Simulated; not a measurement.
# EPR of an interstitial H atom in KCaF₃, from first principles

Density-functional theory (PBE) gave the hyperfine couplings of this centre in KCaF₃ (spin 1/2), and a spin Hamiltonian with them the powder spectrum at 9.4 GHz, with a chosen line width of 0.49 mT. Nothing here is fitted to an experiment.

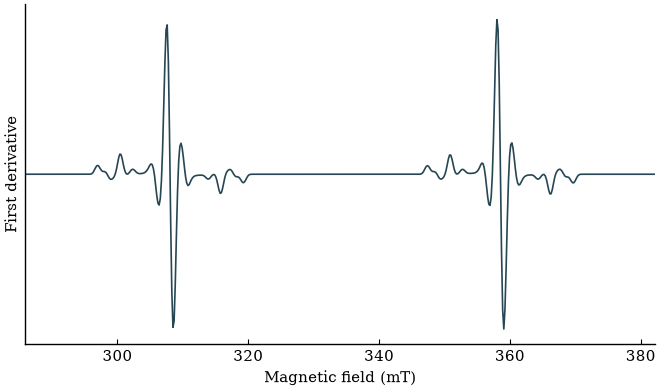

| nucleus | number | distance from the H atom (Å) | abundance (%) | A_iso (MHz) | principal values (MHz) |
| --- | --- | --- | --- | --- | --- |
| ¹H | 1 | 0.00 | 99.99 | 1409.0 | 1406.0, 1406.0, 1415.0 |
| ¹⁹F | 2 | 2.48 | 100 | 110.1 | 54.1, 55.1, 221.3 |
| ¹⁹F | 2 | 2.50 | 100 | 103.7 | 50.8, 51.8, 208.4 |
| ³⁹K | 2 | 2.66 | 93.26 | 6.0 | 5.1, 5.1, 8.0 |
| ⁴³Ca | 1 | 3.13 | 0.14 | 0.3 | 0.0, 0.4, 0.5 |
| ⁴³Ca | 2 | 3.15 | 0.14 | 0.3 | 0.0, 0.4, 0.5 |

The strongest coupling in the table to an abundant isotope is that of the ¹H nucleus: 1409 MHz or 50.2 mT. By itself it splits the signal into 2 lines. With PBEsol the isotropic part of this coupling is 1320.4 in place of 1409.0 MHz, so it depends on the functional. Only the six kinds of nuclei with the strongest couplings are listed. Without any nuclei the signal would lie at 335.2 mT (g = 2.0037). The g shifts come from orbital moments inside spheres around the atoms. The cell has 21 atoms, which puts neighbouring centres 7.8 Å apart. That is far more crowded than in a dilute crystal. Atoms that lie as near to a neighbouring centre as to this one are left out.

Values given without a source come from calculations.

Measured cost of this study's runs, whether or not they are used above (K4Ca4HF12, 21 atoms), on shared hosts:

| program | run | level | k-mesh | cutoff | hardware | wall time |
| --- | --- | --- | --- | --- | --- | --- |
| unnamed code | relaxation of atoms and fields at the nuclei | PBE, spin-polarised | 2×2×2 | 420 eV | 2 threads of Arm Neoverse V2 | 65 s |
| unnamed code | SCF and fields at the nuclei | PBE, spin-polarised | 2×2×2 | 420 eV | 2 threads of Arm Neoverse V2 | 25 s |
| unnamed code | SCF and fields at the nuclei | PBEsol, spin-polarised | 2×2×2 | 420 eV | 2 threads of Arm Neoverse V2 | 20 s |
| unnamed code | SCF and fields at the nuclei | HSE06, spin-polarised | 2×2×2 | 420 eV | 2 threads of Arm Neoverse V2 | 4.9 min |
